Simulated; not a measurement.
# HfAl2N3: what a guessed cell relaxes into, part 3 of 3

The task: take a trial cell of HfAl2N3 to zero force and stress.

DFT PBE, scalar-relativistic, plane waves, PAW.

## Step 4: Final relaxation

The end of the coarse run is made exact in the group found at a tolerance of 0.06 Å and reduced to its primitive cell.

input.yaml reads:

```yaml
crystal:
  lattice:
    - [2.9806250084, 0.0, 0.0]
    - [-1.4903125042, 2.5812969764, 0.0]
    - [0.0, 0.0, 7.5182691286]
  atoms:
    - { symbol: Hf, position: [0.0, 0.0, 0.5] }
    - { symbol: Al, position: [0.6666666667, 0.3333333333, 0.8437731616] }
    - { symbol: Al, position: [0.3333333333, 0.6666666667, 0.1562268384] }
    - { symbol: "N", position: [0.3333333333, 0.6666666667, 0.6943779437] }
    - { symbol: "N", position: [0.6666666667, 0.3333333333, 0.3056220563] }
    - { symbol: "N", position: [0.0, 0.0, 0.0] }
basis:
  ecutwfc: 420
kpoints:
  mp_grid: { grid: [12, 12, 6] }
hamiltonian:
  xc: pbe
scf:
  occupations: { method: gaussian, width: 0.1 }
output:
  forces: true
  stress: true
  eigenvalues: true
  write_density: true
  write_potential: true
  elf: true
  volumetric_format: npy
relax:
  adjacent_minimum: "off"
  f_tol: 0.01
  max_steps: 80
  cell: { stress_tol: 0.05 }
```

Started as:

```sh
> dft run input.yaml --threads 1 --pin off --max-ram 2560MiB --backend cpu --events-out ev --progress --plain --runs-dir out
```

The log of the run:

```text
Warning: RAYON_NUM_THREADS=1 ignored (pool sized by the plan → 1); use --threads N
Engine: dft, aarch64-unknown-linux-gnu
Pseudopotentials: kind: paw
Pseudopotential: Hf, paw, valence charge 26, recommended cutoff 420 eV (normal), Hf.paw
Pseudopotential: Al, paw, valence charge 3, recommended cutoff 420 eV (normal), Al.paw
Pseudopotential: N, paw, valence charge 5, recommended cutoff 420 eV (normal), N.paw
Functional definition: PBE
  parameter kappa = 0.804
  parameter beta = 0.06672455060314922
  exchange = pbe_x(kappa = kappa, mu = beta*pi^2/3)
  correlation = pbe_c(beta = beta)
Crystal: 6 atoms, lattice volume = 57.845 Å³
Basis set: ecut = 420 eV, 1093 PW (Γ), exchange–correlation on 40×40×108 points (8 copies of the dense FFT grid, shifted against one another)
Bands: 30, of which v1, the nominal top of the filled ones, is band 24 counted from 1 (23 counted from 0)
Symmetry: 12 space group operations
Space group: P-3m1 (ITA 164), of the structure as read, at distance tolerance 3.9e-5 Å
k-points: 100 of 864
Non-local potential: Hf, projectors of the file, l = 0: 3, l = 1: 2, l = 2: 2, l = 3: 3
Non-local potential: Al, projectors of the file, l = 0: 2, l = 1: 2, l = 2: 1
Non-local potential: N, projectors of the file, l = 0: 2, l = 1: 2, l = 2: 1
PAW form: soft (Blöchl's): semilocal exchange-correlation on the pseudo side does not see the compensation charge
PAW one-centre angular grid: Hf, 590 points (default); XC on 64 Gauss nodes
PAW one-centre angular grid: Al, 110 points (default); XC on 64 Gauss nodes
PAW one-centre angular grid: N, 110 points (default); XC on 64 Gauss nodes
Initial density: superposition of atomic densities (neutral atoms: chi_scale 0, normalization atom), corrected by the library's trained network
Initial wavefunctions: pseudopotential atomic-orbital guess
Functional: x = pbe(κ = 0.804, μ = 0.2195149727645171), c = pbe(β = 0.06672455060314922)
SCF iter   1: F=—  HF=-17955.593524 eV  |F-HF|=—  |Δ(HF+E_count)|=         —  Δρ=5.65e-3  dr2=1.64e-2  ethr=1.77e-3  ⟨swp⟩=6.2  Hψ=12845  notcnv=0  defer=3
preconditioner: auto → Kerker (q_TF=auto, 2.636 Å⁻¹)  [metal: Δε(μ)=0.059 eV  Ē_g=16.619 eV  σ=0.100 eV  W_gap=0.30  n_scr=24 (ndim 8)  ℏωp=32.8 eV  f_vac=0.000  D(μ)=0.65/eV (n_scr^D=2)]
SCF iter   2: F=—  HF=-17955.591946 eV  |F-HF|=—  |Δ(HF+E_count)|=   1.58e-3  Δρ=3.34e-3  dr2=8.23e-3  ethr=3.48e-5  ⟨swp⟩=1.3  Hψ=3840  notcnv=0  defer=4
SCF iter   3: F=—  HF=-17955.590635 eV  |F-HF|=—  |Δ(HF+E_count)|=   1.31e-3  Δρ=7.72e-4  dr2=1.72e-3  ethr=1.75e-5  ⟨swp⟩=2.5  Hψ=4742  notcnv=0  defer=4
SCF iter   4: F=—  HF=-17955.590344 eV  |F-HF|=—  |Δ(HF+E_count)|=   2.91e-4  Δρ=5.05e-4  dr2=7.40e-4  ethr=3.65e-6  ⟨swp⟩=2.1  Hψ=4486  notcnv=0  defer=4
SCF iter   5: F=—  HF=-17955.590207 eV  |F-HF|=—  |Δ(HF+E_count)|=   1.37e-4  Δρ=3.43e-4  dr2=1.67e-4  ethr=1.57e-6  ⟨swp⟩=2.0  Hψ=4516  notcnv=0  defer=4
SCF iter   6: F=—  HF=-17955.590119 eV  |F-HF|=—  |Δ(HF+E_count)|=   8.85e-5  Δρ=1.90e-4  dr2=2.63e-5  ethr=3.55e-7  ⟨swp⟩=2.0  Hψ=4495  notcnv=0  defer=4
SCF iter   7: F=—  HF=-17955.590121 eV  |F-HF|=—  |Δ(HF+E_count)|=   2.41e-6  Δρ=4.16e-5  dr2=1.85e-6  ethr=5.59e-8  ⟨swp⟩=2.1  Hψ=3888  notcnv=0  defer=4
SCF iter   8: F=—  HF=-17955.590121 eV  |F-HF|=—  |Δ(HF+E_count)|=   3.98e-7  Δρ=1.63e-5  dr2=1.22e-7  ethr=3.93e-9  ⟨swp⟩=2.0  Hψ=4662  notcnv=0  defer=4
SCF iter   9: F=-17955.590120 eV  HF=-17955.590120 eV  |F-HF|=8.00e-9  |Δ(HF+E_count)|=   2.05e-8  Δρ=5.24e-6  dr2=1.29e-8  ethr=2.13e-10  ⟨swp⟩=12.2  Hψ=19718  notcnv=0
SCF 1 converged in 9 iterations: F = -17955.590120 eV  dr2 = 1.29e-8
relax step   1: F+E_penalty+E_count = -17955.59012049 eV  Δ(F+E_penalty+E_count) = +0.000e0 eV  max|allowed force component| = 3.490e-2 eV/Å  Δτ_max = 0.0000 Å  P = -0.141 GPa  Ω = 57.845 Å³  (9 SCF iters, dr2 threshold 1.00e-7 eV, accepted)
Crystal: 6 atoms, lattice volume = 57.819 Å³
Initial density: handed on by an earlier stage of this run
Initial wavefunctions: those handed on with the density
iter 1 solved again at ethr=1.40e-8 eV; its pass at ethr=3.10e-3 eV (dr2=6.58e-6 eV) is discarded
SCF iter   1: F=—  HF=-17955.590241 eV  |F-HF|=—  |Δ(HF+E_count)|=         —  Δρ=1.21e-4  dr2=6.92e-6  ethr=1.40e-8  ⟨swp⟩=2.0  Hψ=14858  notcnv=0
preconditioner: auto → Kerker (q_TF=auto, 2.636 Å⁻¹)  [metal: Δε(μ)=0.059 eV  Ē_g=16.626 eV  σ=0.100 eV  W_gap=0.31  n_scr=24 (ndim 8)  ℏωp=32.8 eV  f_vac=0.000  D(μ)=0.65/eV (n_scr^D=2)]
SCF iter   2: F=—  HF=-17955.590246 eV  |F-HF|=—  |Δ(HF+E_count)|=   4.09e-6  Δρ=5.85e-5  dr2=2.09e-6  ethr=1.40e-8  ⟨swp⟩=2.0  Hψ=3771  notcnv=0
SCF iter   3: F=—  HF=-17955.590245 eV  |F-HF|=—  |Δ(HF+E_count)|=   3.72e-7  Δρ=2.49e-5  dr2=6.46e-7  ethr=4.44e-9  ⟨swp⟩=1.0  Hψ=3000  notcnv=0
SCF iter   4: F=—  HF=-17955.590245 eV  |F-HF|=—  |Δ(HF+E_count)|=   1.56e-7  Δρ=6.60e-6  dr2=1.64e-7  ethr=1.37e-9  ⟨swp⟩=2.5  Hψ=4981  notcnv=0
SCF iter   5: F=—  HF=-17955.590245 eV  |F-HF|=—  |Δ(HF+E_count)|=   2.50e-8  Δρ=6.54e-6  dr2=1.17e-7  ethr=2.22e-10  ⟨swp⟩=8.8  Hψ=18549  notcnv=0
SCF iter   6: F=-17955.590245 eV  HF=-17955.590245 eV  |F-HF|=2.71e-8  |Δ(HF+E_count)|=   4.02e-8  Δρ=2.57e-6  dr2=2.61e-8  ethr=2.22e-10  ⟨swp⟩=8.0  Hψ=17527  notcnv=0
SCF 2 converged in 6 iterations: F = -17955.590245 eV  dr2 = 2.61e-8
relax step   2: F+E_penalty+E_count = -17955.59024493 eV  Δ(F+E_penalty+E_count) = -1.244e-4 eV  max|allowed force component| = 1.133e-2 eV/Å  Δτ_max = 0.0010 Å  P = -0.014 GPa  Ω = 57.819 Å³  energy of the carried Pulay correction = +8.343e-5 eV  (6 SCF iters, dr2 threshold 1.04e-7 eV, accepted)
Crystal: 6 atoms, lattice volume = 57.813 Å³
iter 1 solved again at ethr=1.53e-9 eV; its pass at ethr=3.10e-3 eV (dr2=7.21e-7 eV) is discarded
SCF iter   1: F=—  HF=-17955.590268 eV  |F-HF|=—  |Δ(HF+E_count)|=         —  Δρ=4.67e-5  dr2=8.59e-7  ethr=1.53e-9  ⟨swp⟩=2.9  Hψ=15307  notcnv=0
preconditioner: auto → Kerker (q_TF=auto, 2.636 Å⁻¹)  [metal: Δε(μ)=0.059 eV  Ē_g=16.627 eV  σ=0.100 eV  W_gap=0.31  n_scr=24 (ndim 8)  ℏωp=32.8 eV  f_vac=0.000  D(μ)=0.65/eV (n_scr^D=2)]
SCF iter   2: F=—  HF=-17955.590273 eV  |F-HF|=—  |Δ(HF+E_count)|=   5.03e-6  Δρ=2.70e-5  dr2=3.31e-7  ethr=1.53e-9  ⟨swp⟩=2.4  Hψ=4771  notcnv=0
SCF iter   3: F=—  HF=-17955.590273 eV  |F-HF|=—  |Δ(HF+E_count)|=   6.54e-8  Δρ=6.95e-6  dr2=4.17e-8  ethr=7.04e-10  ⟨swp⟩=2.5  Hψ=5450  notcnv=0
SCF iter   4: F=-17955.590273 eV  HF=-17955.590273 eV  |F-HF|=9.32e-9  |Δ(HF+E_count)|=   2.70e-8  Δρ=3.75e-6  dr2=1.39e-8  ethr=4.47e-11  ⟨swp⟩=8.4  Hψ=18214  notcnv=0
SCF 3 converged in 4 iterations: F = -17955.590273 eV  dr2 = 1.39e-8
relax step   3: F+E_penalty+E_count = -17955.59027285 eV  Δ(F+E_penalty+E_count) = -2.792e-5 eV  max|allowed force component| = 5.404e-3 eV/Å  Δτ_max = 0.0003 Å  P = +0.005 GPa  Ω = 57.813 Å³  energy of the carried Pulay correction = +1.007e-4 eV  (4 SCF iters, dr2 threshold 2.10e-8 eV, accepted)
Initial wavefunctions: pseudopotential atomic-orbital guess (no wavefunctions were taken with the density)
iter 1 solved again at ethr=1.94e-8 eV; its pass at ethr=3.10e-3 eV (dr2=9.11e-6 eV) is discarded
SCF iter   1: F=—  HF=-17955.590126 eV  |F-HF|=—  |Δ(HF+E_count)|=         —  Δρ=6.56e-6  dr2=2.03e-8  ethr=1.94e-8  ⟨swp⟩=3.3  Hψ=21364  notcnv=0
SCF iter   2: F=—  HF=-17955.590129 eV  |F-HF|=—  |Δ(HF+E_count)|=   2.98e-6  Δρ=3.29e-6  dr2=1.06e-8  ethr=4.31e-11  ⟨swp⟩=2.6  Hψ=5747  notcnv=0
SCF iter   3: F=—  HF=-17955.590129 eV  |F-HF|=—  |Δ(HF+E_count)|=  9.09e-11  Δρ=1.73e-6  dr2=5.52e-9  ethr=2.25e-11  ⟨swp⟩=2.4  Hψ=4194  notcnv=0
SCF iter   4: F=—  HF=-17955.590129 eV  |F-HF|=—  |Δ(HF+E_count)|=   1.47e-9  Δρ=9.72e-7  dr2=1.82e-9  ethr=1.17e-11  ⟨swp⟩=2.1  Hψ=4667  notcnv=0
SCF iter   5: F=—  HF=-17955.590129 eV  |F-HF|=—  |Δ(HF+E_count)|=  4.51e-10  Δρ=6.50e-7  dr2=6.29e-10  ethr=3.87e-12  ⟨swp⟩=2.1  Hψ=4886  notcnv=0
SCF iter   6: F=—  HF=-17955.590129 eV  |F-HF|=—  |Δ(HF+E_count)|=  9.46e-11  Δρ=2.45e-7  dr2=8.19e-11  ethr=1.34e-12  ⟨swp⟩=2.0  Hψ=3801  notcnv=0
SCF iter   7: F=-17955.590129 eV  HF=-17955.590129 eV  |F-HF|=7.28e-12  |Δ(HF+E_count)|=  1.46e-11  Δρ=1.29e-7  dr2=1.44e-11  ethr=1.00e-12  ⟨swp⟩=5.5  Hψ=12999  notcnv=0
SCF 4 converged in 7 iterations: F = -17955.590129 eV  dr2 = 1.44e-11
relax step   4: F+E_penalty+E_count = -17955.59012917 eV  Δ(F+E_penalty+E_count) = +1.437e-4 eV  max|allowed force component| = 5.431e-3 eV/Å  Δτ_max = 0.0000 Å  P = +0.002 GPa  Ω = 57.813 Å³  stress off target by 2.24e-2 GPa  SCF on the basis re-selected at this cell (its energy is not comparable with the rows above)  (7 SCF iters)
basis re-selected at this cell: Δ(F+E_penalty+E_count) = +1.437e-4 eV, ΔP = -0.003 GPa vs the last step (what re-selecting the basis moved, of the pressure what is left beyond the Pulay correction that the steps carried, after the strain that the cell walked since its last selection, with what the two solves' SCF thresholds leave and, on support functions, any second-order correction that the steps lacked; it is no measure of the basis error at this ecutwfc). This SCF's stress stands 2.24e-2 GPa from its target on what of the cell is left free (relax.cell.stress_tol is 5.00e-2 GPa) and its largest allowed force component is 5.43e-3 eV/Å (relax.f_tol is 1.00e-2 eV/Å): within both
SCF converged after 7 iterations
Free energy (F): -17955.590129 eV
Harris-Foulkes:  -17955.590129 eV  (|F-HF|=7.28e-12)
Internal energy: -17955.586903 eV  (E = F + TS)
E sigma→0 (E₀):  -17955.588516 eV
Entropy (-TS):   -0.003226 eV (-0.538 meV/atom)
Fermi energy:    16.756238 eV
--- Per-component energies (eV) ---
  E_band       = 116.676470
  E_kinetic    = 879.788512
  E_local      = -8859.122242  (includes V_loc(G=0)·N_el)
  E_nonlocal   = -1090.492976
  E_hartree    = 4196.408220
  E_xc         = -567.154929
  E_vxc        = -563.541901  (∫ρ·V_xc dr)
  E_paw        = -8244.458237  (= ΣΔE_a)
  E_vpaw       = 1357.228149  (= ΣTr[D̂ρ^β])
  E_aug_tail   = 0.000286  (compensation charges beyond the density's cutoff)
  E_ewald      = -4270.555537
  E_smearing   = -0.003226  (= −TS)
  E_closure    = 0.000000  (closes the sum)
  Σ components = -17955.590129   (vs F -17955.590129, Δ=0.00e0)
--- Forces (eV/Å), atoms counted from 1 ---
  atom   1  Hf     0.00000000     0.00000000     0.00000000
  atom   2  Al     0.00000000     0.00000000     0.00071549
  atom   3  Al    -0.00000000    -0.00000000    -0.00071549
  atom   4  N      0.00000000    -0.00000000     0.00543146
  atom   5  N      0.00000000     0.00000000    -0.00543146
  atom   6  N      0.00000000     0.00000000     0.00000000
  max |Σ_I F_I| component: 7.29e-17 eV/Å
--- Stress (GPa, compression-positive) ---
        0.014248       0.000000       0.000000
        0.000000       0.014248      -0.000000
        0.000000      -0.000000      -0.022405
  P = ⅓ Tr σ = 0.0020 GPa (0.020 kbar)
--- Band table (eV; the first three rows and the last of 100) ---
  k-point 0: bands = ["-45.5346", "-14.5085", "-13.7975", "-13.7975", "-1.5616", "0.4501", "0.6605", "4.5162", "4.5992", "4.5992", "4.6005", "4.6669", "4.6669", "4.6949", "9.2658", "9.3395", "12.8406", "12.8406", "13.9575", "13.9575", "14.7308", "14.7308", "14.8229", "16.8479", "18.6436", "18.6436", "19.8232", "20.8625", "21.3639", "21.5857"]
  k-point 1: bands = ["-45.5346", "-14.5085", "-13.7975", "-13.7975", "-1.5027", "0.0313", "1.0559", "4.5203", "4.5992", "4.5992", "4.6027", "4.6669", "4.6669", "4.6949", "8.4809", "10.2761", "12.8280", "12.8280", "14.0132", "14.0132", "14.3981", "14.6794", "14.6794", "17.0752", "18.6557", "18.6557", "19.9448", "20.7498", "21.3662", "21.6049"]
  k-point 2: bands = ["-45.5346", "-14.5086", "-13.7975", "-13.7975", "-1.3430", "-0.4180", "1.4196", "4.5290", "4.5992", "4.5992", "4.6087", "4.6669", "4.6669", "4.6949", "7.9070", "11.3352", "12.8043", "12.8043", "13.4903", "14.1599", "14.1599", "14.5406", "14.5406", "17.3998", "18.6799", "18.6799", "20.2395", "20.5708", "21.2749", "21.6447"]
  k-point 99: bands = ["-45.4258", "-14.6598", "-14.6598", "-14.1729", "1.5758", "1.5758", "1.7710", "4.5637", "4.6198", "4.6198", "4.6546", "4.6654", "4.6823", "4.6823", "8.9127", "8.9127", "9.2479", "9.9391", "9.9391", "11.6140", "12.3682", "12.3682", "13.2415", "18.7189", "18.7189", "20.9477", "21.5279", "21.5279", "24.1520", "24.8823"]
--- Relaxed structure (3 steps of the walk, 3 accepted, 1 SCFs on fresh bases) ---
  F+E_penalty+E_count = -17955.59012917 eV   max|allowed force component| = 5.431e-3 eV/Å   (the final SCF, on the basis selected at the relaxed cell)
  cell:  # Å, volume = 57.8131 Å³
    - [2.9802409708693767, 0.0, 0.0]
    - [-1.4901204854346883, 2.5809643901720793, 3.530720626802127e-32]
    - [0.0, 1.0283554404137662e-31, 7.516105984604378]
  atoms:
    - { symbol: Hf, position: [-1.3321767175475143e-35, -4.883389664753193e-35, 0.49999999999999994] }
    - { symbol: Al, position: [0.6666666666666666, 0.33333333333333326, 0.8436327753475036] }
    - { symbol: Al, position: [0.33333333333333326, 0.6666666666666665, 0.1563672246524964] }
    - { symbol: N, position: [0.33333333333333326, 0.6666666666666665, 0.6943757747286812] }
    - { symbol: N, position: [0.6666666666666666, 0.33333333333333326, 0.3056242252713187] }
    - { symbol: N, position: [-4.24011283175255e-35, -4.805669935341355e-35, -6.588873714519077e-83] }
```

Wall time 35 s (1 thread of Arm Neoverse V2, shared host); peak memory 0.44 GiB.

Step by step:

```csv
step,E - E(step 1) (eV/cell),largest force component (eV/Å),pressure (GPa),volume (Å³)
1,0.0000,0.0349,-0.14,57.84
2,-0.0001,0.0113,-0.01,57.82
3,-0.0002,0.0054,0.00,57.81
4,0.0000,0.0054,0.00,57.81
```

Step 1 is the start. Step 4 repeats the geometry before it on a plane-wave basis chosen anew for that cell, so its energy need not be comparable with the rows above.

|  | before | after | change |
| --- | --- | --- | --- |
| a (Å) | 2.981 | 2.980 | 0.0 % |
| b (Å) | 2.981 | 2.980 | 0.0 % |
| c (Å) | 7.518 | 7.516 | 0.0 % |
| volume (Å³/atom) | 9.64 | 9.64 | -0.1 % |
| shortest distance (Å) | 2.055 | 2.054 | 0.0 % |
| space group (0.01 Å) | P-3m1 | P-3m1 | same |

Forces and stress were held to the start's 12 operations: a distortion of lower symmetry was not tested.

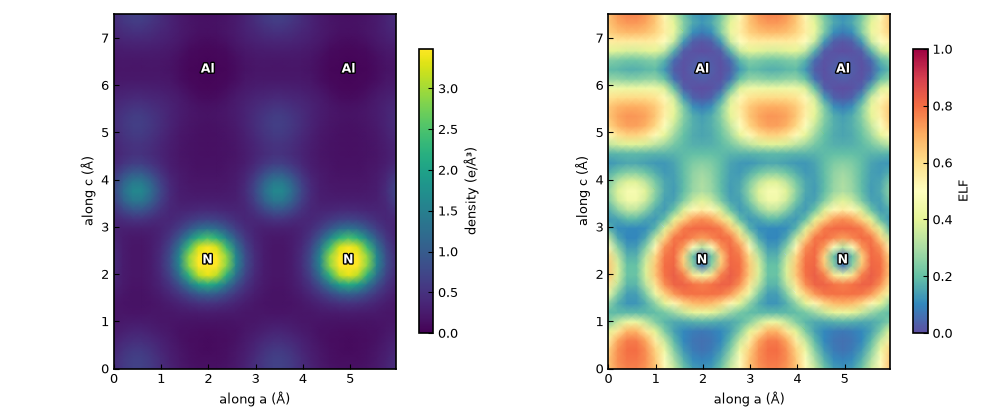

Density (left) and ELF (right) in a lattice plane of the grid's cell (edges 2.98 and 7.52 Å, at 0.333 of the third edge), which holds Al and N. Only atoms in the plane are labelled. Both are smooth fields of the valence electrons: close to the nuclei they are not physical.

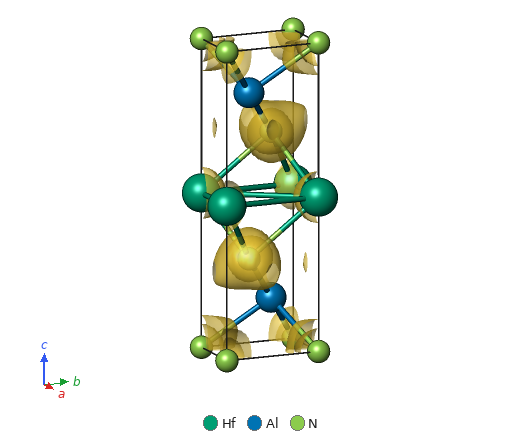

Surface of ELF = 0.79, drawn in one cell.

Outside the cores ELF peaks at 0.85 on the N–Al line, 0.8 Å from N; 0.85 in the shell around N, 0.8 Å from N.

## Step 5: Variant: n_extra_bands 16, eigensolver.kind davidson

Edit input.yaml of step 4 so:

```diff
@@ -20,10 +20,8 @@
   occupations: { method: gaussian, width: 0.1 }
+  n_extra_bands: 16
+  eigensolver: { kind: davidson }
 output:
   forces: true
+  eigenvalues: true
   stress: true
-  eigenvalues: true
-  write_density: true
-  write_potential: true
-  elf: true
-  volumetric_format: npy
 relax:
```

Started as:

```sh
> dft run input.yaml --threads 1 --pin off --max-ram 2560MiB --backend cpu --events-out ev --progress --plain --runs-dir out
```

The log of the run, cut to the lines that bear on the results:

```text
Warning: RAYON_NUM_THREADS=1 ignored (pool sized by the plan → 1); use --threads N
scf.n_extra_bands = 16 over 24 filled bands (N_el = 47.0): the run solves 40 bands
[...]
[... 4 set-up lines as earlier in the session ...]
[...]
  atoms:
    - { symbol: Hf, position: [-8.450841696606045e-36, -4.870436376518378e-35, 0.5] }
    - { symbol: Al, position: [0.6666666666666666, 0.3333333333333333, 0.8436328566138536] }
    - { symbol: Al, position: [0.3333333333333333, 0.6666666666666666, 0.15636714338614655] }
    - { symbol: N, position: [0.3333333333333333, 0.6666666666666666, 0.6943759034431652] }
    - { symbol: N, position: [0.6666666666666666, 0.3333333333333333, 0.3056240965568348] }
    - { symbol: N, position: [-4.059005836881106e-35, -4.870436376518467e-35, -1.2017417771965697e-21] }
```

It took 46 s on 1 thread of Arm Neoverse V2, shared host; peak memory 0.43 GiB.

```tsv
run	ending	energy change	pressure (GPa)	gap (eV)	force (eV/Å)	cycles	time
step 4	converged	0	0.0	0.00	0.01	-	35 s
variant	converged	0.0 meV/atom	0.0	0.00	0.01	-	46 s
```

With the changed band count and solver the energy agrees within 0.5 meV/atom.

## Step 6: Results

What follows sums up all 3 parts. Changes of volume or cell count from the first structure of part 1.

| quantity | value |
| --- | --- |
| symmetry at the end (tolerance 0.05 Å) | space group P-3m1 (No. 164) |
| conventional cell | a = 2.980 Å, b = 2.980 Å, c = 7.516 Å, α = 90.00°, β = 90.00°, γ = 120.00° |
| volume | 9.64 Å³/atom |
| energy over the elements (uncorrected; H, N, O, F and Cl as molecules) | -1.20 eV/atom |
| gap on the mesh | none (metal) |

**Reading.** The space group P-3m1 (No. 164) is kept, and the volume per atom shrinks by 29.3 % from the first guess. A negative formation energy is needed for stability but isn't enough; other structures and compounds were not set against it here. No finished test with a distortion of lower symmetry is shown, so the end may be a saddle point. Spin-orbit coupling is left out for Hf. Spin polarisation is off in the runs that give these values; a magnetic solution could lie lower.
